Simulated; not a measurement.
**EuSe: which magnetic order is lowest**

A self-consistent run ends on one state, which hangs on the start. Several orders of EuSe are therefore started and their energies compared.

Calculated with an electronic-structure code; PBE with U = 6 eV on Eu f; plane-wave spin-polarised DFT, collinear, PAW, self-consistent single point; PAW set soft_1.

## Step 1: The starting structure

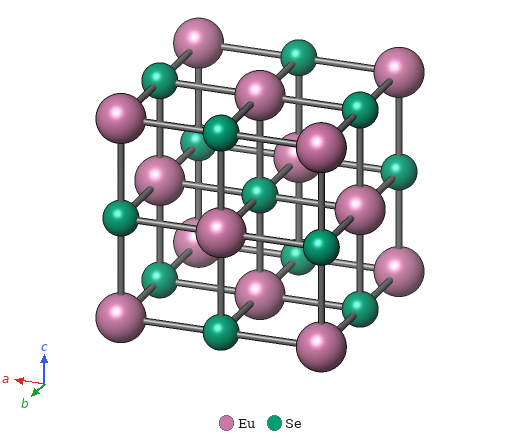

Start, viewed from a free direction; europium pink, selenium teal. This picture shows the conventional cell, with its axes. Some periodic images of atoms are drawn too.

## Step 2: Start 1: ferro +

The first start has every moment pointing the same way.

Input file input.yaml:

```yaml
crystal:
  lattice:
    - [0.0, 3.0955, 3.0955]
    - [3.0955, 0.0, 3.0955]
    - [3.0955, 3.0955, 0.0]
  atoms:
    - { symbol: Eu, position: [0.0, 0.0, 0.0], spin: 7.0 }
    - { symbol: Se, position: [0.5, 0.5, 0.5] }
magnetization:
  spin_polarized: true
kpoints:
  mp_grid: { grid: [6, 6, 6] }
hamiltonian:
  xc: pbe
  hubbard:
    sites: [{ species: Eu, l: f, u_eff: 6.0 }]
    projectors: ortho-atomic
  pseudopotentials: { kind: paw, paw: { folder: soft_1 } }
scf:
  occupations: { method: fermi_dirac, width: 0.05 }
  lower_state_search: "off"
checkpoint:
  write: ground.run
  compress: false
  write_wavefunctions: false
  write_every: 100000
```

Run with:

```
$ dft run input.yaml --threads 4 --pin off --max-ram 8192MiB --backend cpu --events-out ev --progress --plain --runs-dir out
```

Numbers of over 12 decimals in the logs are rounded to 6 here.

The program printed:

```text
Engine: dft, aarch64-unknown-linux-gnu
Pseudopotentials: kind: paw
Pseudopotential: Eu, paw, valence charge 17, recommended cutoff 420 eV (normal), soft_1/Eu.paw
Pseudopotential: Se, paw, valence charge 16, recommended cutoff 420 eV (normal), soft_1/Se.paw
Functional definition: PBE
  parameter kappa = 0.804
  parameter beta = 0.066725
  exchange = pbe_x(kappa = kappa, mu = beta*pi^2/3)
  correlation = pbe_c(beta = beta)
Crystal: 2 atoms, lattice volume = 59.323 Å³
Basis set: ecut = 420 eV, 1211 PW (Γ)
Bands: 24, of which v1, the nominal top of the filled ones, is band 17 counted from 1 (16 counted from 0)
Symmetry: 48 space group operations
Space group: Fm-3m (ITA 225), of the structure as read, at distance tolerance 3.9e-5 Å
Magnetic group: BNS 225.116 (UNI 1618), of the structure as read, at distance tolerance 3.9e-5 Å
k-points: 16 of 216
Non-local potential: Eu, projectors of the file, l = 0: 3, l = 1: 2, l = 2: 2, l = 3: 3
Non-local potential: Se, projectors of the file, l = 0: 2, l = 1: 2, l = 2: 3, l = 3: 1
PAW form: soft (Blöchl's): semilocal exchange-correlation on the pseudo side does not see the compensation charge
PAW one-centre angular grid: Eu, 590 points (default); XC on 64 Gauss nodes
PAW one-centre angular grid: Se, 590 points (default); XC on 64 Gauss nodes
Initial density: superposition of atomic densities (chi_scale 0.1, normalization cell)
Starting moments: Σ|m| = 7 μB on 1 of 2 sites
Initial wavefunctions: pseudopotential atomic-orbital guess
Functional: x = pbe(κ = 0.804, μ = 0.219515), c = pbe(β = 0.066725)
SCF iter   1: F=—  HF=-14237.882657 eV  |F-HF|=—  |Δ(HF+E_count)|=         —  Δρ=2.41e-1 (↑2.41e-1 ↓1.77e-1)  dr2=2.62e0  dr2_m=2.36e1  M=7.000 μB ∫|m|=7.297 μB  β_m=1.00  ethr=3.10e-3  ⟨swp⟩=6.2  Hψ=3158  notcnv=0
preconditioner: auto → none  [insulator: Δε(μ)=1.200 eV  Ē_g=13.042 eV  σ=0.050 eV  W_gap=1.00  n_scr=14 (ndim 8)  ℏωp=22.1 eV  f_vac=0.000  D(μ)=0.00/eV (n_scr^D=0)  ε∞_Penn≈3.9]
SCF iter   2: F=—  HF=-14232.030386 eV  |F-HF|=—  |Δ(HF+E_count)|=    5.85e0  Δρ=3.22e-2 (↑3.22e-2 ↓1.74e-2)  dr2=2.96e-1  dr2_m=2.86e-1  M=7.000 μB ∫|m|=7.181 μB  β_m=1.00  ethr=3.10e-3  ⟨swp⟩=3.6  Hψ=1952  notcnv=0  defer=47
SCF iter   3: F=—  HF=-14234.227360 eV  |F-HF|=—  |Δ(HF+E_count)|=    2.20e0  Δρ=9.01e-3 (↑9.01e-3 ↓3.94e-3)  dr2=5.78e-2  dr2_m=7.39e-3  M=7.000 μB ∫|m|=7.156 μB  β_m=1.00  ethr=8.97e-4  ⟨swp⟩=3.6  Hψ=1648  notcnv=0  defer=47
SCF iter   4: F=—  HF=-14237.145411 eV  |F-HF|=—  |Δ(HF+E_count)|=    2.92e0  Δρ=4.31e-3 (↑2.95e-3 ↓4.31e-3)  dr2=8.79e-3  dr2_m=4.33e-3  M=7.000 μB ∫|m|=7.144 μB  β_m=0.30  ethr=1.75e-4  ⟨swp⟩=3.4  Hψ=1516  notcnv=0  defer=47
SCF iter   5: F=—  HF=-14238.525793 eV  |F-HF|=—  |Δ(HF+E_count)|=    1.38e0  Δρ=4.16e-3 (↑3.49e-3 ↓4.16e-3)  dr2=3.18e-4  dr2_m=7.83e-3  M=7.000 μB ∫|m|=7.137 μB  β_m=0.30  ethr=2.66e-5  ⟨swp⟩=3.5  Hψ=1532  notcnv=0  defer=45
Mixer restart at iter 5: flushing history
spin-set hold released at iteration 5 (site moments contracting): the magnetisation degrees of freedom join the quasi-Newton model from the next iteration; the mixer history was flushed
SCF iter   6: F=—  HF=-14239.132213 eV  |F-HF|=—  |Δ(HF+E_count)|=   6.06e-1  Δρ=4.44e-3 (↑2.41e-3 ↓4.44e-3)  dr2=1.47e-3  dr2_m=6.30e-3  M=7.000 μB ∫|m|=7.135 μB  β_m=0.65  ethr=9.63e-7  ⟨swp⟩=3.2  Hψ=1868  notcnv=0  defer=51
SCF iter   7: F=—  HF=-14239.841464 eV  |F-HF|=—  |Δ(HF+E_count)|=   7.09e-1  Δρ=6.85e-3 (↑6.85e-3 ↓1.06e-3)  dr2=2.53e-2  dr2_m=7.18e-3  M=7.000 μB ∫|m|=7.126 μB  β_m=0.50  ethr=9.63e-7  ⟨swp⟩=4.9  Hψ=2256  notcnv=0  defer=51
SCF iter   8: F=—  HF=-14239.829677 eV  |F-HF|=—  |Δ(HF+E_count)|=   1.18e-2  Δρ=1.62e-3 (↑1.62e-3 ↓1.29e-3)  dr2=1.23e-4  dr2_m=1.13e-3  M=7.000 μB ∫|m|=7.131 μB  β_m=0.71  ethr=9.63e-7  ⟨swp⟩=3.8  Hψ=2008  notcnv=0  defer=51
SCF iter   9: F=—  HF=-14239.831047 eV  |F-HF|=—  |Δ(HF+E_count)|=   1.37e-3  Δρ=5.69e-4 (↑5.69e-4 ↓3.62e-4)  dr2=5.35e-5  dr2_m=1.15e-4  M=7.000 μB ∫|m|=7.132 μB  β_m=0.86  ethr=3.71e-7  ⟨swp⟩=2.0  Hψ=1207  notcnv=0  defer=51
SCF iter  10: F=—  HF=-14239.831103 eV  |F-HF|=—  |Δ(HF+E_count)|=   5.61e-5  Δρ=1.05e-4 (↑1.05e-4 ↓7.79e-5)  dr2=2.99e-5  dr2_m=9.66e-7  M=7.000 μB ∫|m|=7.132 μB  β_m=0.66  ethr=1.62e-7  ⟨swp⟩=2.1  Hψ=1309  notcnv=0  defer=51
iter 11 met the thresholds in force, and the SCF goes on: an eigenvalue changes by 1.04 meV, over its tolerance of 0.50 meV (output.eigenvalues, Limitations)
SCF iter  11: F=-14239.831090 eV  HF=-14239.831090 eV  |F-HF|=5.27e-8  |Δ(HF+E_count)|=   1.27e-5  Δρ=2.19e-5 (↑8.80e-6 ↓2.19e-5)  dr2=8.01e-8  dr2_m=6.89e-8  M=7.000 μB ∫|m|=7.132 μB  β_m=0.77  ethr=3.03e-10  ⟨swp⟩=8.8  Hψ=4669  notcnv=0
SCF iter  12: F=-14239.831090 eV  HF=-14239.831090 eV  |F-HF|=1.38e-9  |Δ(HF+E_count)|=   8.14e-8  Δρ=2.52e-6 (↑1.21e-6 ↓2.52e-6)  dr2=4.01e-10  dr2_m=1.53e-9  M=7.000 μB ∫|m|=7.132 μB  ethr=2.43e-10  ⟨swp⟩=1.7  Hψ=2176  notcnv=0
SCF 1 converged in 12 iterations: F = -14239.831090 eV  dr2 = 4.01e-10
  greatest PAW one-centre occupation: 1.001 electrons in one spin orbital (limit 2), on the Eu atom at site 0 (counted from 0), in its partial waves of l = 0
SCF converged after 12 iterations
an eigenvalue changed by more than its tolerance at an iteration that met the thresholds in force, so the SCF went on 1 time: the last check found none over its tolerance
Magnetization: 7.0000 μB (20.0000 up, 13.0000 down)
Absolute magnetization: 7.1303 μB (∫|ρ↑−ρ↓|, with the PAW one-centre terms)
Spin contamination: 0.0095 ħ² per cell (⟨S²⟩ above its minimum at these occupations)
Per-site moments (μB) at R_I (Å): [(6.899526, 1.27689375), (-0.062849, 1.27689375)]
Free energy (F): -14239.831090 eV
Harris-Foulkes:  -14239.831090 eV  (|F-HF|=1.38e-9)
Internal energy: -14239.831080 eV  (E = F + TS)
E sigma→0 (E₀):  -14239.831085 eV
Entropy (-TS):   -0.000010 eV (-0.005 meV/atom)
Fermi energy:    9.436093 eV
--- Per-component energies (eV) ---
  E_band       = -393.164871
  E_kinetic    = 403.312448
  E_local      = -4788.005965  (includes V_loc(G=0)·N_el)
  E_nonlocal   = 328.522258
  E_hartree    = 2243.950467
  E_xc         = -232.055192
  E_vxc        = -261.999354  (∫ρ·V_xc dr)
  E_hubbard    = 0.136842  (on-site DFT+U / exact-exchange correction)
  E_vhub       = -20.653570  (the Hubbard potential's part of the band-sum identity)
  E_paw        = -8600.356971  (= ΣΔE_a)
  E_vpaw       = -542.241780  (= ΣTr[D̂ρ^β])
  E_aug_tail   = -0.000364  (compensation charges beyond the density's cutoff)
  E_ewald      = -3595.334603
  E_smearing   = -0.000010  (= −TS)
  E_closure    = -0.000000  (closes the sum)
  Σ components = -14239.831090   (vs F -14239.831090, Δ=0.00e0)
Occupation matrices written to <dir>
```

The job ended after 2.9 s (4 threads of Arm Neoverse N1, shared host; peak memory 0.33 GiB).

Site moment by atom:

```
atom  site moment (μB)
 Eu1              6.90
 Se2             -0.06
```

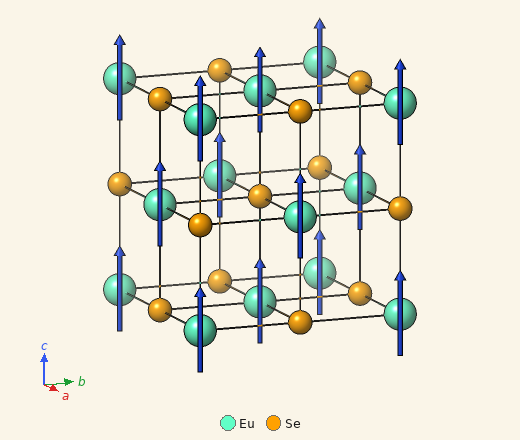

Site moment as arrows, the longest 6.90 μB. Up and down stand for the sign. Arrows give size and sign along the axis of quantisation, drawn up and down the page. Some periodic images of atoms are drawn too.

The run ends ferromagnetic, with moments up to 6.90 μB.

## Step 3: Start 2: antiferro q=(0,0,1/2) +−

Wavevectors q are in fractions of the reciprocal vectors of the first cell as typed.

Opposed moments come next; the k mesh has the same density, so that energies compare.

The cell is doubled to 4 atoms to hold this order.

input.yaml, the sections that differ from step 2:

```yaml
crystal:
  lattice:
    - [0.0, 3.0955, 3.0955]
    - [3.0955, 0.0, 3.0955]
    - [6.191, 6.191, 0.0]
  atoms:
    - { symbol: Eu, position: [0.0, 0.0, 0.0], spin: 7.0 }
    - { symbol: Eu, position: [0.0, 0.0, 0.5], spin: -7.0 }
    - { symbol: Se, position: [0.5, 0.5, 0.25] }
    - { symbol: Se, position: [0.5, 0.5, 0.75] }
kpoints:
  mp_grid: { grid: [6, 6, 3] }
output:
  write_density: true
  write_potential: true
  elf: true
  volumetric_format: npy
# magnetization, hamiltonian, scf, checkpoint: as in step 2
```

The program printed:

```text
[...]
Crystal: 4 atoms, lattice volume = 118.646 Å³
Basis set: ecut = 420 eV, 2381 PW (Γ)
Bands: 48, of which v1, the nominal top of the filled ones, is band 33 counted from 1 (32 counted from 0)
Symmetry: 12 space group operations
[...]
k-points: 16 of 108
[...]
Starting moments: Σ|m| = 14 μB on 2 of 4 sites
Starting magnetic order: antiferromagnet; a translation exchanges its spin sublattices: spin-degenerate at every k-point
[...]
SCF iter   1: F=—  HF=-28475.946795 eV  |F-HF|=—  |Δ(HF+E_count)|=         —  Δρ=2.11e-1 (↑2.11e-1 ↓2.11e-1)  dr2=5.29e0  dr2_m=4.73e1  M=0.000 μB ∫|m|=14.595 μB  β_m=1.00  ethr=3.10e-3  ⟨swp⟩=6.1  Hψ=2750  notcnv=0  defer=6
[...]
spin=Collinear: Resta preconditioning applied to the charge; magnetization (m = ρ↑ − ρ↓) channel mixes plain (no charge-response kernel on spin).
SCF iter   2: F=—  HF=-28464.520419 eV  |F-HF|=—  |Δ(HF+E_count)|=    1.14e1  Δρ=3.21e-2 (↑3.21e-2 ↓3.21e-2)  dr2=1.44e0  dr2_m=7.95e-1  M=0.000 μB ∫|m|=14.350 μB  β_m=1.00  ethr=3.10e-3  ⟨swp⟩=3.2  Hψ=1840  notcnv=0  defer=129
[...]
SCF iter  13: F=-28479.659994 eV  HF=-28479.659994 eV  |F-HF|=1.10e-8  |Δ(HF+E_count)|=   4.63e-8  Δρ=1.50e-6 (↑1.50e-6 ↓1.50e-6)  dr2=9.51e-9  dr2_m=9.11e-10  M=0.000 μB ∫|m|=14.214 μB  ethr=1.52e-10  ⟨swp⟩=18.6  Hψ=5029  notcnv=0
SCF 1 converged in 13 iterations: F = -28479.659994 eV  dr2 = 9.51e-9
[...]
SCF converged after 13 iterations
Magnetization: 0.0000 μB (33.0000 up, 33.0000 down)
Absolute magnetization: 14.2141 μB (∫|ρ↑−ρ↓|, with the PAW one-centre terms)
[...]
Per-site moments (μB) at R_I (Å): [(6.904521, 1.27689375), (-6.904521, 1.27689375), (-1.509634430371279e-17, 1.27689375), (-6.082626644450957e-18, 1.27689375)]
Free energy (F): -28479.659994 eV
[...]
Internal energy: -28479.659994 eV  (E = F + TS)
E sigma→0 (E₀):  -28479.659994 eV
Entropy (-TS):   -0.000000 eV (-0.000 meV/atom)
Fermi energy:    9.395137 eV
[...]
--- Band table (eV; the first three rows and the last of 32) ---
  k-point 0 ↑: bands = [... 29 lower, 8.0137, 8.7600, 8.7769, 8.7769, 11.1530, 11.8184, 11.8184, 11.8215, ... 11 higher]
  k-point 1 ↑: bands = [... 29 lower, 8.0137, 8.2840, 8.4755, 8.4755, 11.6794, 12.1998, 12.1998, 12.3123, ... 11 higher]
  k-point 2 ↑: bands = [... 29 lower, 8.0233, 8.2459, 8.4127, 8.4414, 11.7163, 12.0686, 12.2539, 12.5102, ... 11 higher]
  k-point 15 ↓: bands = [... 29 lower, 7.9735, 8.0068, 8.0348, 8.0433, 12.1380, 12.5922, 12.7228, 13.8646, ... 11 higher]
Occupation matrices written to <dir>
```

Wall time 5.5 s (4 threads); peak memory 0.55 GiB.

Site moment by atom:

```
atom  site moment (μB)
 Eu1              6.90
 Eu2             -6.90
 Se3              0.00
 Se4              0.00
```

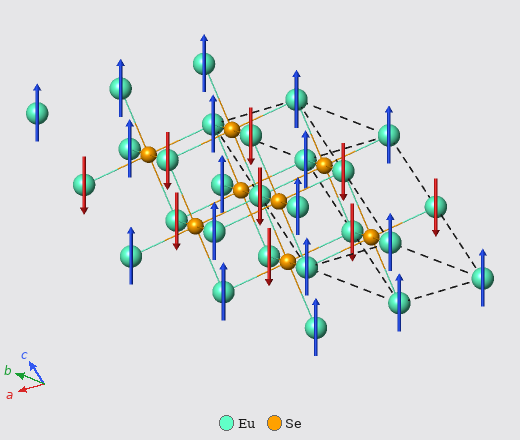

Site moment as arrows, the longest 6.90 μB. Up and down stand for the sign. Arrows give size and sign along the axis of quantisation, drawn up and down the page. The two directions have two colours. Bonds to atoms that aren't drawn are left out. 2×2×1 cells are drawn. Some periodic images of atoms are drawn too.

The run ends antiferromagnetic, with moments up to 6.90 μB, 0.547 meV an atom above the first run in free energy.

## Step 4: Order 3, typed as antiferro q=(0,1/2,1/2) +−

The density is converged from the given moments; the state reached depends on that start.

The cell is doubled to 4 atoms to hold this order.

This run holds the same structure in another cell (b 4.378 → 8.755 Å, c 8.755 → 7.582 Å, α 60.0 → 30.0°, β 60.0 → 54.7°).

input.yaml, the sections that differ from step 3:

```yaml
crystal:
  lattice:
    - [0.0, 3.0955, 3.0955]
    - [6.191, 0.0, 6.191]
    - [6.191, 3.0955, 3.0955]
  atoms:
    - { symbol: Eu, position: [0.0, 0.0, 0.0], spin: 7.0 }
    - { symbol: Eu, position: [0.0, 0.5, 0.0], spin: -7.0 }
    - { symbol: Se, position: [0.5, 0.0, 0.5] }
    - { symbol: Se, position: [0.5, 0.5, 0.5] }
kpoints:
  mp_grid: { grid: [6, 3, 6] }
# magnetization, hamiltonian, scf, checkpoint: as in step 3
# output: removed
```

The program printed:

```text
[...]
Crystal: 4 atoms, lattice volume = 118.646 Å³
Basis set: ecut = 420 eV, 2373 PW (Γ)
Bands: 48, of which v1, the nominal top of the filled ones, is band 33 counted from 1 (32 counted from 0)
Symmetry: 16 space group operations
[...]
k-points: 20 of 108
[...]
Starting moments: Σ|m| = 14 μB on 2 of 4 sites
[...]
Per-site moments (μB) at R_I (Å): [(6.895641, 1.27689375), (-6.895641, 1.27689375), (0.022205, 1.27689375), (-0.022205, 1.27689375)]
Free energy (F): -28479.652913 eV
[...]
Internal energy: -28479.652913 eV  (E = F + TS)
E sigma→0 (E₀):  -28479.652913 eV
Entropy (-TS):   -0.000001 eV (-0.000 meV/atom)
Fermi energy:    9.422763 eV
[...]
Occupation matrices written to <dir>
[key lines of the parts left out:]
SCF converged after 14 iterations
Magnetization: 0.0000 μB (33.0000 up, 33.0000 down)
```

Wall time 6.8 s (4 threads); peak memory 0.64 GiB; 25 s of CPU time.

Site moment by atom:

```
atom  site moment (μB)
 Eu1              6.90
 Eu2             -6.90
 Se3              0.02
 Se4             -0.02
```

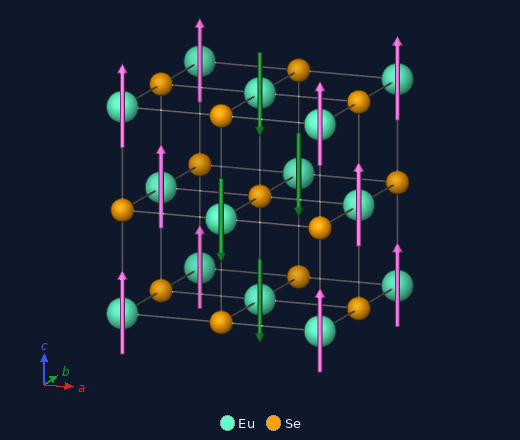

Site moment as arrows, the longest 6.90 μB. Up and down stand for the sign. Arrows give size and sign along the axis of quantisation, drawn up and down the page. The two directions have two colours. Some periodic images of atoms are drawn too.

The run ends antiferromagnetic, with moments up to 6.90 μB, 2.32 meV an atom above the first run in free energy.

## Step 5: Ranking

Lowest of the starts tried; no proof of the ground state. Ranking, by row:

```
               typed order        final state  order kept  energy over the lowest (meV an atom)  energy (meV a magnetic atom)  largest moment (μB)  net moment (μB a cell)  atoms
                   ferro +      ferromagnetic         yes                                     0                             0                  6.9                       7      2
  antiferro q=(0,0,1/2) +-  antiferromagnetic         yes                                 0.547                         1.093                6.905                       0      4
antiferro q=(0,1/2,1/2) +-  antiferromagnetic         yes                                 2.317                         4.634                6.896                       0      4
```

## Step 6: Against a Heisenberg model

Couplings from a run on the lowest state (constrained moments), the nearest shells, then any above a tenth of the largest J:

```
 pair  distance (Å)  mean J (meV)  range within the shell (meV)
Eu–Eu          4.38         0.314                             0
Eu–Eu          6.19        -0.159                             0
Eu–Eu          7.58        3.8e-4                             0
Eu–Eu          8.76       0.00503                             0
Eu–Eu          9.79       -3.0e-4                             0
```

With E = −Σ J e·e over ordered pairs, summed pair by pair out to 10.72 Å, the orders cost (meV a magnetic atom):

```
               typed order  self-consistent  from the couplings
                   ferro +              0.0                 0.0
  antiferro q=(0,0,1/2) +-              1.1                 1.9
antiferro q=(0,1/2,1/2) +-              4.6                 5.0
```

## Step 7: What came out

| Item | Value |
| --- | --- |
| lowest state found | ferromagnetic (typed ferro +) |
| largest site moment in that state | 6.90 μB |
| net moment a cell in that state | 7 μB |
| next state | antiferromagnetic, 1.09 meV a magnetic atom higher |

In words: Of the runs that finished, the ferromagnetic state from the start «ferro +» lies lowest, with moments up to 6.90 μB, 1.1 meV a magnetic atom below the next, an antiferromagnetic state. The two lowest states lie so close that the mesh, the functional or spin–orbit coupling could swap them. The moments on Eu change by no more than 1 % between the orders, so they keep their size. The couplings rank the orders as the self-consistent runs do; the largest miss is 0.764 meV, on an order at 1.09 meV.

Caveats: Only 3 distinct end states were reached, which is no proof of the ground state: further patterns and wavevectors are not in the ranking. The cell is a database entry; whether it is the phase that this substance takes at low temperature was not checked, so the results belong to this structure alone. The program's own search for lower states was off in the run that this rests on. The 4f shell is half filled, so it carries no orbital moment to first order.

[Logs and program files are shortened in this print: banners, set-up blocks, solver, clock and traceback lines can be left out without a mark of their own.]

[Logs are printed without paths, hosts, clocks, repeated set-up lines and the standing remarks that a program may print on its own settings, such as how far it seeks lower states.]

[Hosts, paths, dates, database ids (printed as entryN), source tags and the programs' standing remarks are cut or masked in the printed files.]

[Where a cell is said to come from a database of computed structures, the database is the Materials Project.]
